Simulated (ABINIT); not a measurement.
## A GW chain in ABINIT: CaO (P6_3/mmc)

Wanted: ground state, empty states, screening and self-energy for CaO (P6_3/mmc).

Method: LDA and many-body steps on it, plane waves, in ABINIT 10.8.3.

## (1) Set-up

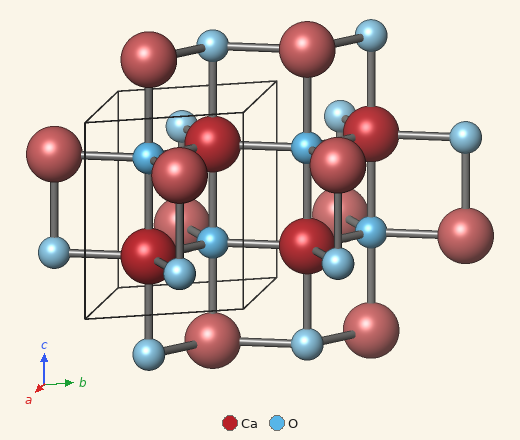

Start, viewed slightly off an axis; calcium red, oxygen blue. 1×2×1 cells are drawn. Some periodic images of atoms are drawn too.

The cell and positions are those that the Materials Project relaxed with its own functionals (PBE, PBE+U or r2SCAN), kept fixed. This is not the form that CaO usually takes at ambient conditions.

## (2) Ground state

This step: ABINIT 10.8.3; DFT, LDA, plane waves, norm-conserving pseudopotentials.

The ground-state density comes first.

Input file run.abi:

```
acell 3*1.0 Angstrom
rprim 
  3.991975824494 -0.000000000024 0.000000000000
  -1.995987912227 3.457152475317 0.000000000000
  0.000000000000 0.000000000000 4.784840010000
ntypat 2
znucl 20 8
natom 4
typat 1 1 2 2
xred 
  0.333333333333 0.666666666667 0.750000000000
  0.666666666667 0.333333333333 0.250000000000
  0.333333333333 0.666666666667 0.250000000000
  0.666666666667 0.333333333333 0.750000000000
pp_dirpath "pseudos"
pseudos "Ca.upf, O.upf"
ecut 36
ngkpt 6 6 4
nshiftk 1
shiftk 0 0 0
kptopt 1
chksymbreak 0
nband 22
occopt 1
tolvrs 1e-10
nstep 60
prtwf 0
optforces 0
optstress 0
indata_prefix "in"
outdata_prefix "out"
tmpdata_prefix "tmp"
```

Launch:

```console
> OMP_NUM_THREADS=1 mpirun -n 8 abinit run.abi > log
```

Numbers of over 12 decimals in the logs are rounded to 6 here.

What it wrote:

```text
.Version 10.8.3 of ABINIT. v10.8.2 released Aug 2026.

 Symmetries : space group P6_3/m m c (#194); Bravais hP (primitive hexag.)
================================================================================
 Values of the parameters that define the memory need of the present run
     intxc =       0    ionmov =       0      iscf =       7    lmnmax =       6
     lnmax =       6     mgfft =      50  mpssoang =       3    mqgrid =    3001
     natom =       4  nloc_mem =       1    nspden =       1   nspinor =       1
    nsppol =       1      nsym =      24    n1xccc =    2501    ntypat =       2
    occopt =       1   xclevel =       1
-    mband =          22        mffmem =           1         mkmem =           3
       mpw =        4632          nfft =      101250          nkpt =          21
================================================================================
  Rough estimation (10% accuracy) of disk space for files :
================================================================================

--------------------------------------------------------------------------------
------------- Echo of variables that govern the present computation ------------
--------------------------------------------------------------------------------
 -outvars: echo values of preprocessed input variables --------
            acell      1.8897261259E+00  1.8897261259E+00  1.8897261259E+00 Bohr

      chksymbreak           0
             ecut      3.60000000E+01 Hartree
-          fftalg         312

              ixc       -1012
              kpt      0.00000000E+00  0.00000000E+00  0.00000000E+00
                       1.66666667E-01  0.00000000E+00  0.00000000E+00
                       3.33333333E-01  0.00000000E+00  0.00000000E+00
                       5.00000000E-01  0.00000000E+00  0.00000000E+00
                       1.66666667E-01  1.66666667E-01  0.00000000E+00
                       3.33333333E-01  1.66666667E-01  0.00000000E+00
                       3.33333333E-01  3.33333333E-01  0.00000000E+00
                       0.00000000E+00  0.00000000E+00  2.50000000E-01
                       1.66666667E-01  0.00000000E+00  2.50000000E-01
   [... 10 further rows ...]
                       3.33333333E-01  1.66666667E-01  5.00000000E-01
                       3.33333333E-01  3.33333333E-01  5.00000000E-01
         kptrlatt        6    0    0      0    6    0      0    0    4
          kptrlen      3.61681487E+01
P           mkmem           3
            natom           4
            nband          22
            ngfft          45      45      50
             nkpt          21
            nstep          60
             nsym          24
           ntypat           2
              occ      2.000000  2.000000  2.000000  2.000000  2.000000  2.000000
                       2.000000  2.000000  2.000000  2.000000  2.000000  2.000000
                       2.000000  2.000000  2.000000  2.000000  0.000000  0.000000
                       0.000000  0.000000  0.000000  0.000000
        optforces           0
        optstress           0
            prtwf           0
            rprim      3.9919758245E+00 -2.4000000000E-11  0.0000000000E+00
[...]
spgroup         194

           tolvrs      1.00000000E-10

             xred      3.3333333333E-01  6.6666666667E-01  7.5000000000E-01
[...]
znucl       20.00000    8.00000

================================================================================

 chkinp: Checking input parameters for consistency.

================================================================================
== DATASET  1 ==================================================================
-   mpi_nproc: 8, omp_nthreads: 1 (-1 if OMP is not activated)

--- !DatasetInfo
iteration_state: {dtset: 1, }
dimensions: {natom: 4, nkpt: 21, mband: 22, nsppol: 1, nspinor: 1, nspden: 1, mpw: 4632, }
cutoff_energies: {ecut:  36.0, pawecutdg:  -1.0, }
electrons: {nelect:   3.20000000E+01, charge:   0.00000000E+00, occopt:   1.00000000E+00, tsmear:   1.00000000E-02, }

 Real(R)+Recip(G) space primitive vectors, cartesian coordinates (Bohr,Bohr^-1):
 R(1)=  7.5437410  0.0000000  0.0000000  G(1)=  0.1325602  0.0765337  0.0000000
 R(2)= -3.7718705  6.5330714  0.0000000  G(2)=  0.0000000  0.1530674  0.0000000
 R(3)=  0.0000000  0.0000000  9.0420372  G(3)=  0.0000000  0.0000000  0.1105945
 Unit cell volume ucvol=  4.4562594E+02 bohr^3
 Angles (23,13,12)=  9.00000000E+01  9.00000000E+01  1.20000000E+02 degrees

 getcut: wavevector=  0.0000  0.0000  0.0000  ngfft=  45  45  50
         ecut(hartree)=     36.000   => boxcut(ratio)=   2.04733

--- Pseudopotential description ------------------------------------------------
- Ca Generated using ONCVPSP code by D. R. Hamann
- 20.00000  10.00000  180309                  znucl, zion, pspdat
12 -1012 2 -1 1724                            pspcod,pspxc,lmax,lloc,mmax
     nproj     2     2     2
  pspatm : epsatm=   12.51424511
         --- l  ekb(1:nproj) -->
[...]
pspatm: atomic psp has been read  and splines computed

- O Generated using ONCVPSP code by D. R. Hamann
-  8.00000   6.00000  201201                  znucl, zion, pspdat
12 -1012 2 -1 926                             pspcod,pspxc,lmax,lloc,mmax
     nproj     2     2     1
  pspatm : epsatm=    6.27558587
         --- l  ekb(1:nproj) -->
[...]
2   -1.033686
 pspatm: atomic psp has been read  and splines computed

   1.20254918E+03                                ecore*ucvol(ha*bohr**3)
--------------------------------------------------------------------------------

_setup2: Arith. and geom. avg. npw (full set) are    4596.507    4596.494

================================================================================

--- !BeginCycle
iteration_state: {dtset: 1, }
solver: {iscf: 7, nstep: 60, nline: 4, wfoptalg: 0, }
tolerances: {tolvrs: 1.00E-10, }

     iter   Etot(hartree)      deltaE(h)  residm     vres2
 ETOT  1  -110.24515123411    -1.102E+02 8.268E-02 1.416E+03
 ETOT  2  -109.69102037968     5.541E-01 3.968E-02 3.282E+03
 ETOT  3  -110.62541608174    -9.344E-01 9.643E-03 8.857E+01
 ETOT  4  -110.64715296805    -2.174E-02 5.240E-03 1.648E+00
 ETOT  5  -110.64730940241    -1.564E-04 1.720E-03 2.132E-01
 ETOT  6  -110.64732300400    -1.360E-05 3.033E-03 7.156E-02
 ETOT  7  -110.64734378125    -2.078E-05 7.010E-04 7.167E-05
 ETOT  8  -110.64734384403    -6.279E-08 1.355E-03 2.965E-05
 ETOT  9  -110.64734385163    -7.600E-09 6.352E-04 6.789E-06
 ETOT 10  -110.64734385316    -1.532E-09 7.181E-04 1.090E-07
 ETOT 11  -110.64734385319    -2.345E-11 5.394E-04 5.207E-09
 ETOT 12  -110.64734385319    -1.194E-12 5.548E-04 4.360E-11

 At SCF step   12       vres2   =  4.36E-11 < tolvrs=  1.00E-10 =>converged.

--- !ResultsGS
iteration_state: {dtset: 1, }
comment   : Summary of ground state results
lattice_vectors:
- [  7.5437410,  -0.0000000,   0.0000000, ]
- [ -3.7718705,   6.5330714,   0.0000000, ]
- [  0.0000000,   0.0000000,   9.0420372, ]
lattice_lengths: [   7.54374,    7.54374,    9.04204, ]
lattice_angles: [ 90.000,  90.000, 120.000, ] # degrees, (23, 13, 12)
lattice_volume:   4.4562594E+02
convergence: {deltae: -1.194E-12, res2:  4.360E-11, residm:  5.548E-04, diffor:  0.000E+00, }
etotal    :  -1.10647344E+02
entropy   :   0.00000000E+00
fermie    :   1.17919067E-01
cartesian_stress_tensor: null
pressure_GPa: null
xred      :
- [  3.3333E-01,   6.6667E-01,   7.5000E-01, Ca]
- [  6.6667E-01,   3.3333E-01,   2.5000E-01, Ca]
- [  3.3333E-01,   6.6667E-01,   2.5000E-01,  O]
- [  6.6667E-01,   3.3333E-01,   7.5000E-01,  O]
cartesian_forces: null
force_length_stats: {min: null, max: null, mean: null, }

 Integrated electronic density in atomic spheres:
 ------------------------------------------------
 Atom  Sphere_radius  Integrated_density
[...]
4        2.00000          6.12600950
================================================================================

 ----iterations are completed or convergence reached----

 Mean square residual over all n,k,spin=   66.084E-07; max=  55.477E-05
 reduced coordinates (array xred) for    4 atoms
       0.333333333333      0.666666666667      0.750000000000
       0.666666666667      0.333333333333      0.250000000000
       0.333333333333      0.666666666667      0.250000000000
       0.666666666667      0.333333333333      0.750000000000
 rms dE/dt=  0.0000E+00; max dE/dt=  0.0000E+00; dE/dt below (all hartree)
    1       0.000000000000      0.000000000000      0.000000000000
    2       0.000000000000      0.000000000000      0.000000000000
    3       0.000000000000      0.000000000000      0.000000000000
    4       0.000000000000      0.000000000000      0.000000000000

 cartesian coordinates (angstrom) at end:
    1      1.333e-11     2.304768     3.588630
    2      1.995988     1.152384     1.196210
    3      1.333e-11     2.304768     1.196210
    4      1.995988     1.152384     3.588630
 length scales=  1.889726125908  1.889726125908  1.889726125908 bohr
              =  1.000000000000  1.000000000000  1.000000000000 angstroms
 prteigrs : about to open file out_EIG
 Fermi (or HOMO) energy (hartree) =   0.11792   Average Vxc (hartree)=  -0.36889
 Eigenvalues (hartree) for nkpt=  21  k points:
 kpt#   1, nband= 22, wtk=  0.00694, kpt=  0.0000  0.0000  0.0000 (reduced coord)
  -1.24828   -1.24318   -0.57186   -0.56237   -0.56237   -0.55481   -0.55481   -0.54976
  -0.43535   -0.42828    0.07369    0.07369    0.07526    0.07526    0.07742    0.11792
   0.22900    0.33928    0.33928    0.39865    0.39996    0.42659
 prteigrs : prtvol=0 or 1, do not print more k-points.

--- !EnergyTerms
iteration_state     : {dtset: 1, }
comment             : Components of total free energy in Hartree
kinetic             :  4.87578942484964E+01
hartree             :  2.66010262668719E+01
xc                  : -2.29131823169191E+01
Ewald energy        : -7.46763748494896E+01
psp_core            :  2.69856192135468E+00
local_psp           : -9.21173558016043E+01
non_local_psp       :  1.00208667810101E+00
total_energy        : -1.10647343853189E+02
total_energy_eV     : -3.01086761068100E+03
band_energy         : -1.24869675651116E+01

== END DATASET(S) ==============================================================
================================================================================

 -outvars: echo values of variables after computation  --------
           etotal     -1.1064734385E+02
            nband          22
             nkpt          21
          spgroup         194
 [... the other variables as echoed above ...]

 Calculation completed.
```

Elapsed: 17 s, on 8 MPI ranks of Arm Neoverse V1, shared host; peak memory 0.73 GiB.

This step gave:

```yaml
total_energy: -3010.8676 eV
gap: 3.023 eV
k_of_the_valence_top: 0, 0, 0
k_of_the_conduction_bottom: 0, 0, 0
least_direct_gap: 3.023 eV
```

The gap is direct, at Γ.

## (3) Empty states on the mesh, 3×3×2 mesh, 63 bands

The sums over transitions need many empty states on a uniform mesh; this step solves for them.

run.abi, as its differences from that of step 2:

```diff
@@ -17,3 +17,3 @@
 ecut 36
-ngkpt 6 6 4
+ngkpt 3 3 2
 nshiftk 1
@@ -22,9 +22,10 @@
 chksymbreak 0
-nband 22
-occopt 1
-tolvrs 1e-10
+iscf -2
+irdden 1
+istwfk *1
+nband 63
+nbdbuf 4
+tolwfr 1e-09
 nstep 60
-prtwf 0
-optforces 0
-optstress 0
+prtvol 0
 indata_prefix "in"
```

What it wrote:

```text
.Version 10.8.3 of ABINIT. v10.8.2 released Aug 2026.

 Symmetries : space group P6_3/m m c (#194); Bravais hP (primitive hexag.)
[... echo of the input left out ...]
== DATASET  1 ==================================================================
-   mpi_nproc: 8, omp_nthreads: 1 (-1 if OMP is not activated)
-    --> not optimal distribution: autoparal keyword recommended in input file <--

--- !DatasetInfo
iteration_state: {dtset: 1, }
dimensions: {natom: 4, nkpt: 6, mband: 63, nsppol: 1, nspinor: 1, nspden: 1, mpw: 4632, }
cutoff_energies: {ecut:  36.0, pawecutdg:  -1.0, }
electrons: {nelect:   3.20000000E+01, charge:   0.00000000E+00, occopt:   1.00000000E+00, tsmear:   1.00000000E-02, }

 Real(R)+Recip(G) space primitive vectors, cartesian coordinates (Bohr,Bohr^-1):
 R(1)=  7.5437410  0.0000000  0.0000000  G(1)=  0.1325602  0.0765337  0.0000000
 R(2)= -3.7718705  6.5330714  0.0000000  G(2)=  0.0000000  0.1530674  0.0000000
 R(3)=  0.0000000  0.0000000  9.0420372  G(3)=  0.0000000  0.0000000  0.1105945
 Unit cell volume ucvol=  4.4562594E+02 bohr^3
 Angles (23,13,12)=  9.00000000E+01  9.00000000E+01  1.20000000E+02 degrees

 getcut: wavevector=  0.0000  0.0000  0.0000  ngfft=  45  45  50
         ecut(hartree)=     36.000   => boxcut(ratio)=   2.04733

--- Pseudopotential description ------------------------------------------------
- Ca Generated using ONCVPSP code by D. R. Hamann
- 20.00000  10.00000  180309                  znucl, zion, pspdat
12 -1012 2 -1 1724                            pspcod,pspxc,lmax,lloc,mmax
     nproj     2     2     2
  pspatm : epsatm=   12.51424511
         --- l  ekb(1:nproj) -->
             0   10.026170    0.975458
             1    2.942990    0.445396
             2   -3.490458   -1.115963
 pspatm: atomic psp has been read  and splines computed

- O Generated using ONCVPSP code by D. R. Hamann
-  8.00000   6.00000  201201                  znucl, zion, pspdat
12 -1012 2 -1 926                             pspcod,pspxc,lmax,lloc,mmax
     nproj     2     2     1
  pspatm : epsatm=    6.27558587
         --- l  ekb(1:nproj) -->
[...]
2   -1.033686
 pspatm: atomic psp has been read  and splines computed

--------------------------------------------------------------------------------

================================================================================
 prteigrs : about to open file out_EIG
 Non-SCF case, kpt    1 (  0.00000  0.00000  0.00000), residuals and eigenvalues=
  8.80E-11  1.08E-10  4.72E-10  1.13E-10  5.90E-10  5.68E-10  6.44E-10  9.94E-10
  5.38E-10  8.44E-10  3.15E-10  6.51E-10  3.50E-10  7.92E-10  4.47E-10  8.28E-10
  1.19E-10  3.77E-10  7.52E-10  1.04E-10  2.80E-10  2.86E-10  7.39E-10  1.37E-10
[...]
1.07E-10  6.23E-10  7.15E-10  8.01E-10  6.54E-09  1.13E-06  1.83E-05
 -1.2483E+00 -1.2432E+00 -5.7186E-01 -5.6237E-01 -5.6237E-01 -5.5481E-01
 -5.5481E-01 -5.4976E-01 -4.3535E-01 -4.2828E-01  7.3691E-02  7.3691E-02
  7.5264E-02  7.5264E-02  7.7420E-02  1.1792E-01  2.2900E-01  3.3928E-01
[...]
1.2331E+00  1.3271E+00  1.3271E+00  1.3529E+00  1.3529E+00  1.3727E+00
  1.3727E+00  1.4017E+00  1.4176E+00  1.4176E+00  1.4454E+00  1.4527E+00
[...]
prteigrs : prtvol=0 or 1, do not print more k-points.

--- !ResultsGS
iteration_state: {dtset: 1, }
comment   : Summary of ground state results
lattice_vectors:
- [  7.5437410,  -0.0000000,   0.0000000, ]
- [ -3.7718705,   6.5330714,   0.0000000, ]
- [  0.0000000,   0.0000000,   9.0420372, ]
lattice_lengths: [   7.54374,    7.54374,    9.04204, ]
lattice_angles: [ 90.000,  90.000, 120.000, ] # degrees, (23, 13, 12)
lattice_volume:   4.4562594E+02
convergence: {deltae:  0.000E+00, res2:  0.000E+00, residm:  9.940E-10, diffor:  0.000E+00, }
etotal    :  -1.10647344E+02
entropy   :   0.00000000E+00
fermie    :   1.17919067E-01
cartesian_stress_tensor: null
pressure_GPa: null
xred      :
- [  3.3333E-01,   6.6667E-01,   7.5000E-01, Ca]
- [  6.6667E-01,   3.3333E-01,   2.5000E-01, Ca]
- [  3.3333E-01,   6.6667E-01,   2.5000E-01,  O]
- [  6.6667E-01,   3.3333E-01,   7.5000E-01,  O]
cartesian_forces: null
force_length_stats: {min: null, max: null, mean: null, }

 Integrated electronic density in atomic spheres:
 ------------------------------------------------
 Atom  Sphere_radius  Integrated_density
[...]
================================================================================

 ----iterations are completed or convergence reached----

 Mean square residual over all n,k,spin=   45.369E-11; max=  99.401E-11
 reduced coordinates (array xred) for    4 atoms
[...]
0.333333333333      0.666666666667      0.250000000000
       0.666666666667      0.333333333333      0.750000000000

 cartesian coordinates (angstrom) at end:
    1      1.333e-11     2.304768     3.588630
    2      1.995988     1.152384     1.196210
    3      1.333e-11     2.304768     1.196210
    4      1.995988     1.152384     3.588630
 length scales=  1.889726125908  1.889726125908  1.889726125908 bohr
              =  1.000000000000  1.000000000000  1.000000000000 angstroms
 prteigrs : about to open file out_EIG
 Eigenvalues (hartree) for nkpt=   6  k points:
 kpt#   1, nband= 63, wtk=  0.05556, kpt=  0.0000  0.0000  0.0000 (reduced coord)
[...]
0.92159    0.96387    1.09456    1.11022    1.11022    1.12617    1.20022    1.21192
   1.23312    1.32714    1.32714    1.35290    1.35290    1.37272    1.37272    1.40169
   1.41764    1.41764    1.44537    1.45273    1.45273    1.51619    1.51622
 prteigrs : prtvol=0 or 1, do not print more k-points.

== END DATASET(S) ==============================================================
================================================================================

 -outvars: echo values of variables after computation  --------
            nband          63
             nkpt           6
          spgroup         194
 [... the other variables as echoed above ...]

 Calculation completed.
```

It took 9.1 s on 8 MPI ranks; peak memory 0.61 GiB; 72 s of CPU time.

Numbers from this step:

```
gap                                                           : 3.023 eV
k of the valence top                                          : 0, 0, 0
k of the conduction bottom                                    : 0, 0, 0
least direct gap                                              : 3.023 eV
k points computed                                             : 6
lowest point of the top converged band, above the valence top : 35.18 eV
```

On this mesh the gap is 3.023 eV.

(Part 1 of 2 ends here.)

[Paths, hosts, dates, memory and timing lines, banners, echoed tables and standing remarks are left out of the program output.]

[Logs are printed without paths, hosts, clocks, repeated set-up lines and the standing remarks that a program may print on its own settings, such as how far it seeks lower states.]

[Runs of the session that timed out or met a known fault of the program may be left out.]

[Hosts, paths, dates, database ids (printed as entryN), source tags and the programs' standing remarks are cut or masked in the printed files.]

[G0W0 gaps are taken among the corrected bands and points alone; a level outside them can change the order at an edge.]

[Where the unnamed code stands beside ABINIT at settings called matched, ABINIT's density can come from a denser mesh and the files from another edition; pairs whose starting gaps differed by over 0.03 eV were left out, so agreement reads better than it is.]
